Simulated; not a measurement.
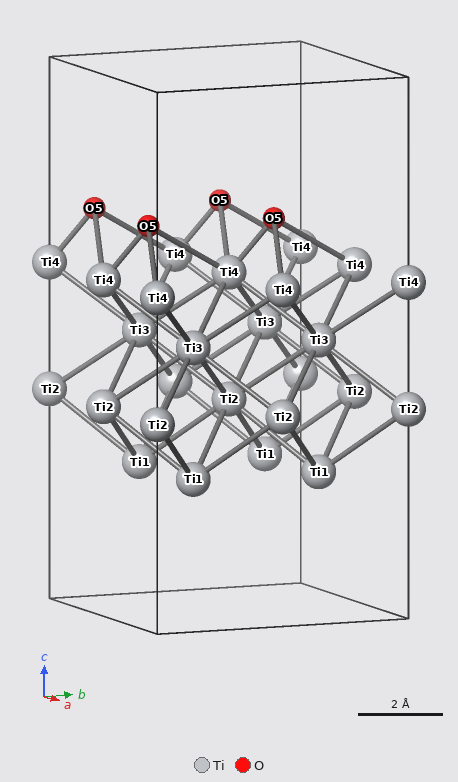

*The structure as given in the input (ball-and-stick view of the 2 × 2 repeat of the cell, with the vacuum cut short, seen slightly off an axis; atoms are numbered from 1 in the order of the input). An atom can appear more than once, as a periodic image.*

Run report: Ti₄O, single-point calculation (part 1 of 3)

The run: single-point calculation of Ti₄O (slab, 5 atoms in the cell). Method and program: DFT PBE, scalar-relativistic, plane waves, PAW, PAW set soft_1, spin-polarised.

The structure derives from an entry of the Crystallography Open Database. Figures and captions count atoms from 1; the log counts them from 0 in places.

### Log
```
Engine: dft, aarch64-unknown-linux-gnu
Pseudopotentials: kind: paw
Pseudopotential: Ti, paw, valence charge 12, recommended cutoff 420 eV (normal), [file]
Pseudopotential: O, paw, valence charge 6, recommended cutoff 420 eV (normal), [file]
Functional definition: PBE
  parameter kappa = 0.804
  parameter beta = 0.06672455060314922
  exchange = pbe_x(kappa = kappa, mu = beta*pi^2/3)
  correlation = pbe_c(beta = beta)
Crystal: 5 atoms, lattice volume = 229.741 Å³
Basis set: ecut = 420 eV, 4553 PW (Γ), exchange–correlation on 48×48×300 points (8 copies of the dense FFT grid, shifted against one another)
Bands: 34, of which v1, the nominal top of the filled ones, is band 27 counted from 1 (26 counted from 0)
Symmetry: 2 space group operations
k-points: 21 of 64 (time reversal used)
Non-local potential: Ti, projectors of the file, l = 0: 3, l = 1: 2, l = 2: 3, l = 3: 1
Non-local potential: O, projectors of the file, l = 0: 2, l = 1: 2, l = 2: 1
PAW form: soft (Blöchl's): semilocal exchange-correlation on the pseudo side does not see the compensation charge
PAW one-centre angular grid: Ti, 590 points (default); XC on 64 Gauss nodes
PAW one-centre angular grid: O, 110 points (default); XC on 64 Gauss nodes
Initial density: superposition of atomic densities (neutral atoms: chi_scale 0, normalization atom)
Starting moments: Σ|m| = 2 μB on 1 of 5 sites
Initial wavefunctions: pseudopotential atomic-orbital guess
Functional: x = pbe(κ = 0.804, μ = 0.2195149727645171), c = pbe(β = 0.06672455060314922)
```

The PBE single point behind this (5 atoms in its input) took 2.2 min on one thread of Arm Neoverse V2, with a peak memory of 0.55 GiB. Launch command: `dft run input.yaml --threads 1 --pin off --max-ram 3072MiB --backend cpu --events-out ev --progress --plain --runs-dir out`. The host was shared, so the time is rough. The program was a development build.
